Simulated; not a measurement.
# Geometry relaxation, with input and output: W$_{3}$N (part 1 of 2)

W$_{3}$N (slab, 4 atoms in the cell), computed with DFT, PBE, plane waves, PAW, PAW set soft_1, no spin polarisation.

The structure derives from an entry of the Crystallography Open Database. Some settings of this run were made unusual or wrong on purpose. The input holds or restrains some coordinates.

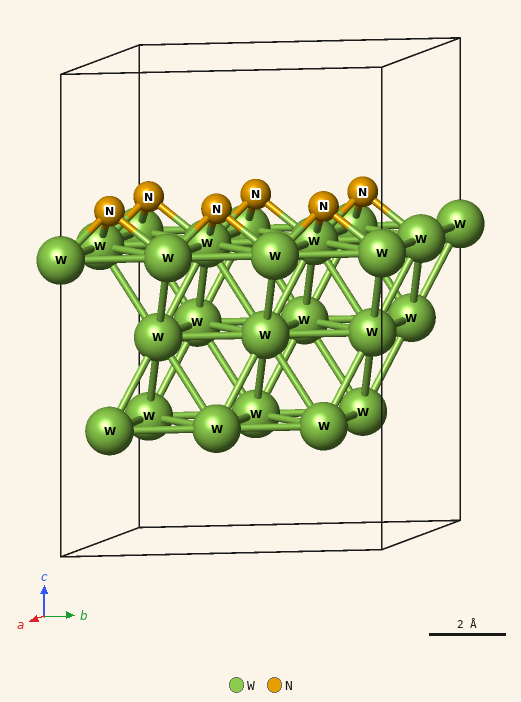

Fig. 1: The structure as given in the input (ball-and-stick view of the 2 × 3 repeat of the cell, with the vacuum cut short, seen slightly off an axis).

### The input
```yaml
crystal:
  lattice:
    - [2.8547213222, 0.0, 0.0]
    - [-1.4273606611, 2.4722611858, 0.0]
    - [0.0, 0.0, 20.19734231]
  atoms:
    - { symbol: W, position: [0.6666666667, 0.3333333333, 0.1980458586] }
    - { symbol: W, position: [0.3333333333, 0.6666666667, 0.3143385334] }
    - { symbol: W, position: [0.0, 0.0, 0.4306181564] }
    - { symbol: "N", position: [0.6666666667, 0.3333333333, 0.4880514554] }
basis:
  ecutwfc: 420
kpoints:
  mp_grid: { grid: [1, 1, 1] }
hamiltonian:
  xc: pbe
  pseudopotentials: { kind: paw, paw: { folder: soft_1 } }
scf:
  occupations: { method: gaussian, width: 0.1 }
  max_iter: 75
output:
  forces: true
  eigenvalues: true
relax:
  adjacent_minimum: "off"
  f_tol: 0.025
  max_steps: 16
  constraints: [{ sites: [0, 1, 2] }, { sites: [3], fix: xy }]
efield:
  axis: 3
  dipole_correction: true
  ramp_width: 0.04
```

Machine: 1 thread of AMD EPYC 7571, 64 GiB of memory available, shared host.

Launched with:
```bash
dft run input.yaml --threads 1 --pin off --max-ram 3072MiB --backend cpu --events-out ev --progress --plain --runs-dir out
```

### Output
```
The last accepted step is kept in [file] (removed where the run ends without a failure and the disk answers)
Engine: dft, x86_64-unknown-linux-gnu
Pseudopotentials: kind: paw
Pseudopotential: W, paw, valence charge 14, recommended cutoff 420 eV (normal), [file]
Pseudopotential: N, paw, valence charge 5, recommended cutoff 420 eV (normal), [file]
Functional definition: PBE
  parameter kappa = 0.804
  parameter beta = 0.06672455060314922
  exchange = pbe_x(kappa = kappa, mu = beta*pi^2/3)
  correlation = pbe_c(beta = beta)
Crystal: 4 atoms, lattice volume = 142.545 Å³
Basis set: ecut = 420 eV, 2791 PW (Γ), exchange–correlation on 40×40×288 points (8 copies of the dense FFT grid, shifted against one another)
Bands: 29, of which v1, the nominal top of the filled ones, is band 24 counted from 1 (23 counted from 0)
Symmetry: 6 space group operations
Space group: P3m1 (ITA 156), of the structure as read, at distance tolerance 5.2e-5 Å
k-points: 1
Non-local potential: W, projectors of the file, l = 0: 3, l = 1: 2, l = 2: 2, l = 3: 1
Non-local potential: N, projectors of the file, l = 0: 2, l = 1: 2, l = 2: 1
PAW form: soft (Blöchl's): semilocal exchange-correlation on the pseudo side does not see the compensation charge
PAW one-centre angular grid: W, 590 points (default); XC on 64 Gauss nodes
PAW one-centre angular grid: N, 110 points (default); XC on 64 Gauss nodes
Initial density: superposition of atomic densities (neutral atoms: chi_scale 0, normalization atom)
Initial wavefunctions: pseudopotential atomic-orbital guess
Functional: x = pbe(κ = 0.804, μ = 0.2195149727645171), c = pbe(β = 0.06672455060314922)
SCF iter   1: F=—  HF=-31540.619158 eV  |F-HF|=—  |Δ(HF+E_count)|=         —  Δρ=9.84e-2  dr2=5.10e1  ethr=3.10e-3  p=-0.000 e·Å  D=-1.63e-6 V/Å  ΔV_dip=0.00 eV  dr2_dipole=4.04e0  V_vac-E_F(+/−)=7.41/7.41 eV  ⟨swp⟩=6.0  Hψ=127  notcnv=0
efield: sawtooth ramp at fractional position 0.8230 (placed from the atoms, in the widest stretch of the axis that holds none; the zero of the levels goes with the place), width 0.0400; the density the first Hamiltonian is built on has a dipole p = -0.000 e·Å; the dipole correction subtracts the counter field D = -1.63e-6 V/Å, which shifts the + side's vacuum level by +0.00 eV against the − side's; the planar-averaged density in the ramp window peaks in size at 2.8e-6 e/Å³
preconditioner: auto → LDOS  [insulator: Δε(μ)=0.645 eV  Ē_g=5.784 eV  σ=0.100 eV  W_gap=0.75  n_scr=14 (ndim 8)  ℏωp=14.9 eV  f_vac=0.533  D(μ)=17.98/eV (n_scr^D=258)  ε∞_Penn≈7.6  β→1.0]
SCF iter   2: F=—  HF=-31597.926459 eV  |F-HF|=—  |Δ(HF+E_count)|=    5.73e1  Δρ=2.28e-1  dr2=1.94e3  ethr=3.10e-3  p=0.242 e·Å  D=3.07e-1 V/Å  ΔV_dip=-6.20 eV  dr2_dipole=1.52e3  V_vac-E_F(+/−)=-3.12/3.08 eV  ⟨swp⟩=11.0  Hψ=184  notcnv=0  defer=1  recentre
SCF iter   3: F=—  HF=-31538.473872 eV  |F-HF|=—  |Δ(HF+E_count)|=    5.95e1  Δρ=6.31e-2  dr2=1.87e1  ethr=3.10e-3  p=-0.165 e·Å  D=-2.10e-1 V/Å  ΔV_dip=4.24 eV  dr2_dipole=1.21e0  V_vac-E_F(+/−)=11.36/7.06 eV  ⟨swp⟩=6.0  Hψ=109  notcnv=0
SCF iter   4: F=—  HF=-31538.724611 eV  |F-HF|=—  |Δ(HF+E_count)|=   2.51e-1  Δρ=8.06e-2  dr2=6.53e1  ethr=3.10e-3  p=-0.276 e·Å  D=-3.50e-1 V/Å  ΔV_dip=7.07 eV  dr2_dipole=5.35e0  V_vac-E_F(+/−)=11.39/4.29 eV  ⟨swp⟩=4.0  Hψ=75  notcnv=0  recentre
SCF iter   5: F=—  HF=-31537.447183 eV  |F-HF|=—  |Δ(HF+E_count)|=    1.28e0  Δρ=3.23e-2  dr2=4.71e0  ethr=3.10e-3  p=-0.126 e·Å  D=-1.60e-1 V/Å  ΔV_dip=3.23 eV  dr2_dipole=4.90e-3  V_vac-E_F(+/−)=10.54/7.26 eV  ⟨swp⟩=2.0  Hψ=51  notcnv=0
SCF iter   6: F=—  HF=-31537.521135 eV  |F-HF|=—  |Δ(HF+E_count)|=   7.40e-2  Δρ=4.49e-2  dr2=2.72e1  ethr=3.10e-3  p=0.194 e·Å  D=2.46e-1 V/Å  ΔV_dip=-4.97 eV  dr2_dipole=4.12e0  V_vac-E_F(+/−)=2.47/7.41 eV  ⟨swp⟩=3.0  Hψ=46  notcnv=0  recentre
SCF iter   7: F=—  HF=-31537.448188 eV  |F-HF|=—  |Δ(HF+E_count)|=   7.29e-2  Δρ=4.16e-2  dr2=1.05e1  ethr=3.10e-3  p=-0.041 e·Å  D=-5.19e-2 V/Å  ΔV_dip=1.05 eV  dr2_dipole=3.44e0  V_vac-E_F(+/−)=7.75/6.73 eV  ⟨swp⟩=2.0  Hψ=44  notcnv=0
SCF iter   8: F=—  HF=-31537.228138 eV  |F-HF|=—  |Δ(HF+E_count)|=   2.20e-1  Δρ=3.16e-2  dr2=6.44e0  ethr=3.10e-3  p=-0.032 e·Å  D=-4.12e-2 V/Å  ΔV_dip=0.83 eV  dr2_dipole=2.31e0  V_vac-E_F(+/−)=7.77/6.98 eV  ⟨swp⟩=1.0  Hψ=29  notcnv=0
SCF iter   9: F=—  HF=-31537.221387 eV  |F-HF|=—  |Δ(HF+E_count)|=   6.75e-3  Δρ=1.84e-2  dr2=5.53e0  ethr=3.10e-3  p=-0.007 e·Å  D=-8.32e-3 V/Å  ΔV_dip=0.17 eV  dr2_dipole=2.59e0  V_vac-E_F(+/−)=7.70/7.60 eV  ⟨swp⟩=1.0  Hψ=37  notcnv=0
SCF iter  10: F=—  HF=-31537.186906 eV  |F-HF|=—  |Δ(HF+E_count)|=   3.45e-2  Δρ=1.95e-2  dr2=5.06e0  ethr=3.10e-3  p=0.044 e·Å  D=5.55e-2 V/Å  ΔV_dip=-1.12 eV  dr2_dipole=2.36e0  V_vac-E_F(+/−)=6.24/7.38 eV  ⟨swp⟩=1.0  Hψ=29  notcnv=0
SCF iter  11: F=—  HF=-31537.123855 eV  |F-HF|=—  |Δ(HF+E_count)|=   6.31e-2  Δρ=1.37e-2  dr2=1.76e0  ethr=3.10e-3  p=0.090 e·Å  D=1.14e-1 V/Å  ΔV_dip=-2.31 eV  dr2_dipole=2.74e-1  V_vac-E_F(+/−)=4.86/7.19 eV  ⟨swp⟩=1.0  Hψ=29  notcnv=0
SCF iter  12: F=—  HF=-31537.126957 eV  |F-HF|=—  |Δ(HF+E_count)|=   3.10e-3  Δρ=1.19e-2  dr2=2.46e0  ethr=3.10e-3  p=0.101 e·Å  D=1.28e-1 V/Å  ΔV_dip=-2.59 eV  dr2_dipole=7.42e-1  V_vac-E_F(+/−)=4.57/7.16 eV  ⟨swp⟩=1.0  Hψ=37  notcnv=0
SCF iter  13: F=—  HF=-31537.121752 eV  |F-HF|=—  |Δ(HF+E_count)|=   5.21e-3  Δρ=9.21e-3  dr2=1.57e0  ethr=3.10e-3  p=0.101 e·Å  D=1.28e-1 V/Å  ΔV_dip=-2.58 eV  dr2_dipole=5.50e-1  V_vac-E_F(+/−)=4.56/7.14 eV  ⟨swp⟩=1.0  Hψ=29  notcnv=0
SCF iter  14: F=—  HF=-31537.115300 eV  |F-HF|=—  |Δ(HF+E_count)|=   6.45e-3  Δρ=6.03e-3  dr2=2.09e-1  ethr=3.10e-3  p=0.104 e·Å  D=1.32e-1 V/Å  ΔV_dip=-2.67 eV  dr2_dipole=1.22e-2  V_vac-E_F(+/−)=4.46/7.13 eV  ⟨swp⟩=1.0  Hψ=29  notcnv=0
SCF iter  15: F=—  HF=-31537.113820 eV  |F-HF|=—  |Δ(HF+E_count)|=   1.48e-3  Δρ=3.54e-3  dr2=1.46e-1  ethr=4.45e-4  p=0.102 e·Å  D=1.29e-1 V/Å  ΔV_dip=-2.60 eV  dr2_dipole=3.57e-2  V_vac-E_F(+/−)=4.41/7.02 eV  ⟨swp⟩=1.0  Hψ=29  notcnv=0
SCF iter  16: F=—  HF=-31537.113788 eV  |F-HF|=—  |Δ(HF+E_count)|=   3.15e-5  Δρ=9.68e-4  dr2=4.18e-3  ethr=3.11e-4  p=0.102 e·Å  D=1.29e-1 V/Å  ΔV_dip=-2.61 eV  dr2_dipole=2.38e-4  V_vac-E_F(+/−)=4.39/7.00 eV  ⟨swp⟩=1.0  Hψ=29  notcnv=0
SCF iter  17: F=—  HF=-31537.114251 eV  |F-HF|=—  |Δ(HF+E_count)|=   4.63e-4  Δρ=4.88e-4  dr2=1.62e-3  ethr=8.90e-6  p=0.101 e·Å  D=1.28e-1 V/Å  ΔV_dip=-2.59 eV  dr2_dipole=2.28e-4  V_vac-E_F(+/−)=4.38/6.97 eV  ⟨swp⟩=2.0  Hψ=30  notcnv=0
SCF iter  18: F=—  HF=-31537.114508 eV  |F-HF|=—  |Δ(HF+E_count)|=   2.57e-4  Δρ=3.13e-4  dr2=2.57e-4  ethr=3.45e-6  p=0.100 e·Å  D=1.27e-1 V/Å  ΔV_dip=-2.57 eV  dr2_dipole=9.71e-6  V_vac-E_F(+/−)=4.38/6.95 eV  ⟨swp⟩=2.0  Hψ=30  notcnv=0
SCF iter  19: F=—  HF=-31537.114645 eV  |F-HF|=—  |Δ(HF+E_count)|=   1.37e-4  Δρ=5.19e-4  dr2=3.44e-3  ethr=5.48e-7  p=0.099 e·Å  D=1.26e-1 V/Å  ΔV_dip=-2.55 eV  dr2_dipole=7.28e-4  V_vac-E_F(+/−)=4.38/6.93 eV  ⟨swp⟩=2.0  Hψ=35  notcnv=0  recentre
SCF iter  20: F=—  HF=-31537.114671 eV  |F-HF|=—  |Δ(HF+E_count)|=   2.58e-5  Δρ=1.48e-4  dr2=1.57e-4  ethr=5.48e-7  p=0.099 e·Å  D=1.26e-1 V/Å  ΔV_dip=-2.54 eV  dr2_dipole=2.33e-5  V_vac-E_F(+/−)=4.39/6.93 eV  ⟨swp⟩=2.0  Hψ=30  notcnv=0
SCF iter  21: F=—  HF=-31537.114688 eV  |F-HF|=—  |Δ(HF+E_count)|=   1.68e-5  Δρ=1.37e-4  dr2=1.08e-4  ethr=3.33e-7  p=0.098 e·Å  D=1.25e-1 V/Å  ΔV_dip=-2.52 eV  dr2_dipole=8.59e-7  V_vac-E_F(+/−)=4.39/6.92 eV  ⟨swp⟩=2.0  Hψ=30  notcnv=0
SCF iter  22: F=—  HF=-31537.114690 eV  |F-HF|=—  |Δ(HF+E_count)|=   2.64e-6  Δρ=9.61e-5  dr2=5.10e-5  ethr=2.31e-7  p=0.098 e·Å  D=1.25e-1 V/Å  ΔV_dip=-2.52 eV  dr2_dipole=3.05e-8  V_vac-E_F(+/−)=4.39/6.92 eV  ⟨swp⟩=1.0  Hψ=29  notcnv=0
SCF iter  23: F=-31537.114692 eV  HF=-31537.114692 eV  |F-HF|=4.12e-7  |Δ(HF+E_count)|=   1.95e-6  Δρ=3.56e-5  dr2=4.19e-6  ethr=3.32e-8  p=0.098 e·Å  D=1.25e-1 V/Å  ΔV_dip=-2.52 eV  dr2_dipole=8.51e-8  V_vac-E_F(+/−)=4.39/6.92 eV  ⟨swp⟩=4.0  Hψ=110  notcnv=0
SCF 1 converged in 23 iterations: F = -31537.114692 eV  dr2 = 4.19e-6
  greatest PAW one-centre occupation: 1.001 electrons in one spin orbital (limit 2), on the W atom at site 2 (counted from 0), in its partial waves of l = 1
relax step   1: F+E_penalty+E_count = -31537.11469187 eV  Δ(F+E_penalty+E_count) = +0.000e0 eV  max|allowed force component| = 1.241e1 eV/Å  Δτ_max = 0.0000 Å  (23 SCF iters, dr2 threshold 1.56e-5 eV, accepted)
Initial density: handed on by an earlier stage of this run
Initial wavefunctions: those handed on with the density
iter 1 solved again at ethr=1.52e-3 eV; its pass at ethr=3.10e-3 eV (dr2=7.14e-1 eV) is discarded
SCF iter   1: F=—  HF=-31539.693662 eV  |F-HF|=—  |Δ(HF+E_count)|=         —  Δρ=1.94e-2  dr2=7.15e-1  ethr=1.52e-3  p=0.098 e·Å  D=1.25e-1 V/Å  ΔV_dip=-2.52 eV  dr2_dipole=1.76e-1  V_vac-E_F(+/−)=4.40/6.92 eV  ⟨swp⟩=1.0  Hψ=139  notcnv=0
efield: sawtooth ramp at fractional position 0.8230 (handed on by an earlier solve), width 0.0400; the density the first Hamiltonian is built on has a dipole p = 0.098 e·Å; the dipole correction subtracts the counter field D = 1.25e-1 V/Å, which shifts the + side's vacuum level by -2.52 eV against the − side's; the planar-averaged density in the ramp window peaks in size at 2.5e-6 e/Å³
preconditioner: auto → LDOS  [metal: Δε(μ)=0.056 eV  Ē_g=5.856 eV  σ=0.100 eV  W_gap=0.31  n_scr=14 (ndim 8)  ℏωp=14.9 eV  f_vac=0.533  D(μ)=31.59/eV (n_scr^D=586)  β→1.0]
SCF iter   2: F=—  HF=-31539.946135 eV  |F-HF|=—  |Δ(HF+E_count)|=   2.52e-1  Δρ=3.22e-2  dr2=3.76e0  ethr=1.52e-3  p=0.216 e·Å  D=2.75e-1 V/Å  ΔV_dip=-5.55 eV  dr2_dipole=7.84e-2  V_vac-E_F(+/−)=1.35/6.90 eV  ⟨swp⟩=4.0  Hψ=91  notcnv=0  recentre
SCF iter   3: F=—  HF=-31539.616525 eV  |F-HF|=—  |Δ(HF+E_count)|=   3.30e-1  Δρ=1.60e-2  dr2=1.01e0  ethr=1.52e-3  p=0.128 e·Å  D=1.62e-1 V/Å  ΔV_dip=-3.28 eV  dr2_dipole=1.61e-2  V_vac-E_F(+/−)=3.67/6.94 eV  ⟨swp⟩=3.0  Hψ=56  notcnv=0  defer=1
SCF iter   4: F=—  HF=-31539.604166 eV  |F-HF|=—  |Δ(HF+E_count)|=   1.24e-2  Δρ=1.34e-2  dr2=1.12e0  ethr=1.52e-3  p=0.140 e·Å  D=1.78e-1 V/Å  ΔV_dip=-3.60 eV  dr2_dipole=2.59e-1  V_vac-E_F(+/−)=3.29/6.89 eV  ⟨swp⟩=2.0  Hψ=40  notcnv=0
SCF iter   5: F=—  HF=-31539.595896 eV  |F-HF|=—  |Δ(HF+E_count)|=   8.27e-3  Δρ=7.53e-3  dr2=4.46e-1  ethr=1.52e-3  p=0.145 e·Å  D=1.84e-1 V/Å  ΔV_dip=-3.73 eV  dr2_dipole=1.89e-1  V_vac-E_F(+/−)=3.18/6.91 eV  ⟨swp⟩=1.0  Hψ=29  notcnv=0
SCF iter   6: F=—  HF=-31539.592253 eV  |F-HF|=—  |Δ(HF+E_count)|=   3.64e-3  Δρ=2.35e-3  dr2=8.36e-2  ethr=9.48e-4  p=0.149 e·Å  D=1.89e-1 V/Å  ΔV_dip=-3.81 eV  dr2_dipole=3.95e-2  V_vac-E_F(+/−)=3.11/6.92 eV  ⟨swp⟩=1.0  Hψ=29  notcnv=0
SCF iter   7: F=—  HF=-31539.590097 eV  |F-HF|=—  |Δ(HF+E_count)|=   2.16e-3  Δρ=1.78e-3  dr2=5.12e-2  ethr=1.78e-4  p=0.152 e·Å  D=1.92e-1 V/Å  ΔV_dip=-3.89 eV  dr2_dipole=2.80e-2  V_vac-E_F(+/−)=3.04/6.93 eV  ⟨swp⟩=2.0  Hψ=42  notcnv=0
SCF iter   8: F=—  HF=-31539.589671 eV  |F-HF|=—  |Δ(HF+E_count)|=   4.26e-4  Δρ=1.32e-3  dr2=2.19e-2  ethr=1.09e-4  p=0.154 e·Å  D=1.95e-1 V/Å  ΔV_dip=-3.94 eV  dr2_dipole=8.26e-3  V_vac-E_F(+/−)=2.99/6.93 eV  ⟨swp⟩=1.0  Hψ=29  notcnv=0
SCF iter   9: F=—  HF=-31539.589365 eV  |F-HF|=—  |Δ(HF+E_count)|=   3.05e-4  Δρ=1.22e-3  dr2=9.61e-3  ethr=4.65e-5  p=0.157 e·Å  D=1.99e-1 V/Å  ΔV_dip=-4.01 eV  dr2_dipole=4.76e-4  V_vac-E_F(+/−)=2.92/6.94 eV  ⟨swp⟩=1.0  Hψ=29  notcnv=0
SCF iter  10: F=—  HF=-31539.589142 eV  |F-HF|=—  |Δ(HF+E_count)|=   2.23e-4  Δρ=9.77e-4  dr2=7.68e-3  ethr=2.05e-5  p=0.156 e·Å  D=1.98e-1 V/Å  ΔV_dip=-4.00 eV  dr2_dipole=1.54e-3  V_vac-E_F(+/−)=2.94/6.94 eV  ⟨swp⟩=2.0  Hψ=30  notcnv=0
SCF iter  11: F=—  HF=-31539.589156 eV  |F-HF|=—  |Δ(HF+E_count)|=   1.39e-5  Δρ=5.79e-4  dr2=2.62e-3  ethr=1.63e-5  p=0.156 e·Å  D=1.98e-1 V/Å  ΔV_dip=-3.99 eV  dr2_dipole=2.08e-4  V_vac-E_F(+/−)=2.96/6.95 eV  ⟨swp⟩=1.0  Hψ=29  notcnv=0
SCF iter  12: F=—  HF=-31539.589172 eV  |F-HF|=—  |Δ(HF+E_count)|=   1.54e-5  Δρ=4.88e-4  dr2=2.18e-3  ethr=5.58e-6  p=0.156 e·Å  D=1.98e-1 V/Å  ΔV_dip=-4.00 eV  dr2_dipole=4.18e-5  V_vac-E_F(+/−)=2.95/6.95 eV  ⟨swp⟩=1.0  Hψ=29  notcnv=0
SCF iter  13: F=—  HF=-31539.589196 eV  |F-HF|=—  |Δ(HF+E_count)|=   2.45e-5  Δρ=2.06e-4  dr2=3.45e-4  ethr=4.63e-6  p=0.156 e·Å  D=1.98e-1 V/Å  ΔV_dip=-4.00 eV  dr2_dipole=7.14e-5  V_vac-E_F(+/−)=2.95/6.95 eV  ⟨swp⟩=1.0  Hψ=29  notcnv=0
SCF iter  14: F=—  HF=-31539.589231 eV  |F-HF|=—  |Δ(HF+E_count)|=   3.50e-5  Δρ=1.14e-4  dr2=7.90e-5  ethr=2.13e-7  p=0.156 e·Å  D=1.98e-1 V/Å  ΔV_dip=-3.99 eV  dr2_dipole=3.01e-5  V_vac-E_F(+/−)=2.96/6.95 eV  ⟨swp⟩=7.0  Hψ=149  notcnv=0
SCF iter  15: F=-31539.589220 eV  HF=-31539.589241 eV  |F-HF|=2.13e-5  |Δ(HF+E_count)|=   9.83e-6  Δρ=8.04e-5  dr2=2.72e-5  ethr=1.68e-7  p=0.156 e·Å  D=1.98e-1 V/Å  ΔV_dip=-4.00 eV  dr2_dipole=4.88e-6  V_vac-E_F(+/−)=2.95/6.95 eV  ⟨swp⟩=7.0  Hψ=112  notcnv=0
SCF 2 converged in 15 iterations: F = -31539.589220 eV  dr2 = 2.72e-5
[... from here on the iterations of each SCF are left out, up to the last one ...]
```

Cost: the run behind this (4 atoms in its input) took 15 s on one thread of AMD EPYC 7571. The machine was shared, so the time is rough. The program was a development build.
